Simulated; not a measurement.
**Re2C(001) (P6_3/mmc bulk, the cell from a database of computed structures, not from a measurement, 9 atomic planes (those closer than 0.6 Å count as one), 13 Å, Re-terminated): images, spectra and barriers**

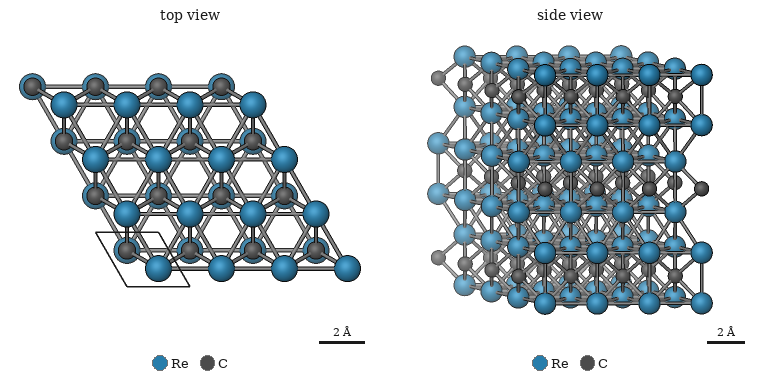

The relaxed structure from above and from the side.

Theory: DFT PBE, scalar-relativistic, plane waves, PAW. Cutoff 420 eV, 21 × 21 k-points, Gaussian smearing 0.1 eV, dipole correction. The slab is a cut without reconstruction beyond its cell, at the source's lattice constants, with its lower half held fixed and the rest relaxed. No spin polarisation. Spin–orbit coupling is left out; with Re it can shift levels and gaps. The run warns that the functional's potential is rough in the thin density of the vacuum, where the tip is; weak contrasts and barriers may feel it.

Tersoff–Hamann simulation (s-wave tip); biases are sample biases. Bias windows are sharp sums over the levels of the k mesh.

```yaml
crystal:
  lattice:
    - [2.85577, 0.00000, 0.00000]
    - [-1.42789, 2.47317, 0.00000]
    - [0.00000, 0.00000, 29.65701]
  atoms:
    - { symbol: Re, position: [0.66667, 0.33333, 0.28661] }
    - { symbol: C, position: [0.33333, 0.66667, 0.33372] }
    - { symbol: Re, position: [0.66667, 0.33333, 0.38083] }
    - { symbol: Re, position: [0.33333, 0.66667, 0.45289] }
    - { symbol: C, position: [0.66667, 0.33333, 0.49983] }
    - { symbol: Re, position: [0.33333, 0.66667, 0.54700] }
    - { symbol: Re, position: [0.66667, 0.33333, 0.61862] }
    - { symbol: C, position: [0.33333, 0.66667, 0.66825] }
    - { symbol: Re, position: [0.66667, 0.33333, 0.71206] }
```

The last single point, restarted from the relaxation's density, took 2.2 min on 1 thread of Arm Neoverse V2 (shared host), peak memory 0.66 GiB.

### 1. One image

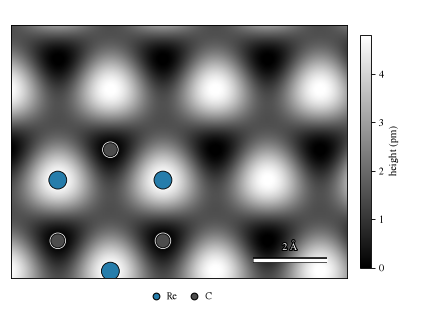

Constant-current image at a set point of 1.7 × 10⁻⁴ e/Å³ of this surface, sample bias +1.00 V. The atoms seen from above are drawn over one corner (deeper ones smaller).

> Which atoms or sites appear bright, which dark, and how strong is the contrast?

The brightest spots lie over the top Re atoms; the darkest points are over the C atoms 1.3 Å below the top plane. The corrugation is 5 pm at a mean tip height of 4.0 Å. So weak a contrast (5 pm) depends on the k-mesh and on the tip.

### 2. Approach curves

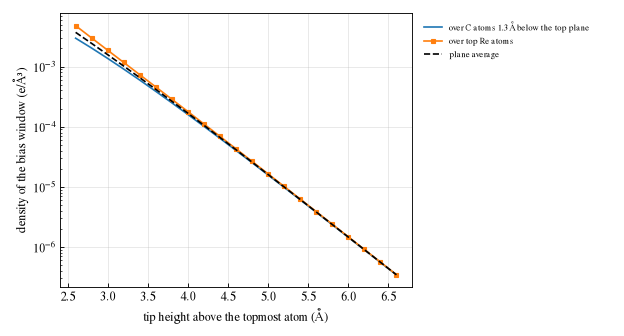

Approach curves over this surface at a sample bias of +1.00 V.

> How fast does the current decay, and what apparent barrier height does that imply?

Near 4 Å the plane average falls as exp(−2.30 z/Å), a factor of 10 per ångström, which gives an apparent barrier of 5.0 eV (0.952 eV Å² times the slope squared). The vacuum level lies 4.61 eV above zero bias. The upper edge of the window lies 3.61 eV under it. The apparent barrier is above 3.61 eV. At 4 Å the 0.50 eV of states nearest the upper edge carry 41 % of the density. The value exceeds even the 4.61 eV between the vacuum level and the deepest states of the window, so their depth alone doesn't explain it. States away from the zone centre decay faster, since their momentum along the surface adds to the barrier, and that may account for the rest.

### 3. Barrier map

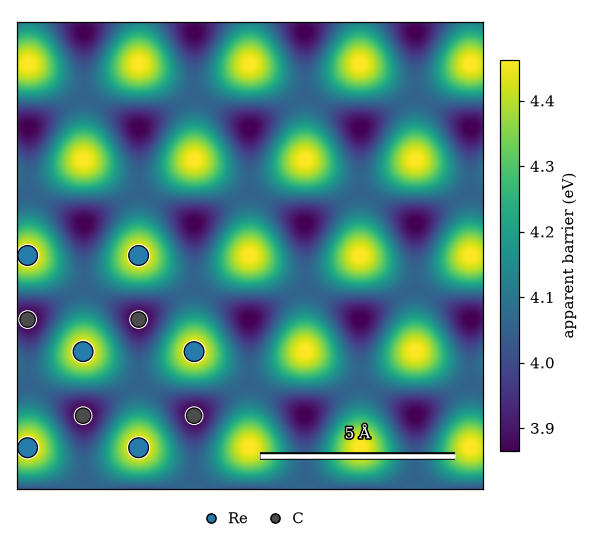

Map of the apparent barrier height, 0.952 eV Å² × (d ln I/dz)², 3.4 Å above this surface at −0.25 V; lighter colours are higher.

> Where is the apparent barrier highest and lowest, and over what range?

It is highest, 4.5 eV, over the top Re atoms, and lowest, 3.9 eV, over the C atoms 1.3 Å below the top plane. The vacuum level lies 4.61 eV above zero bias.
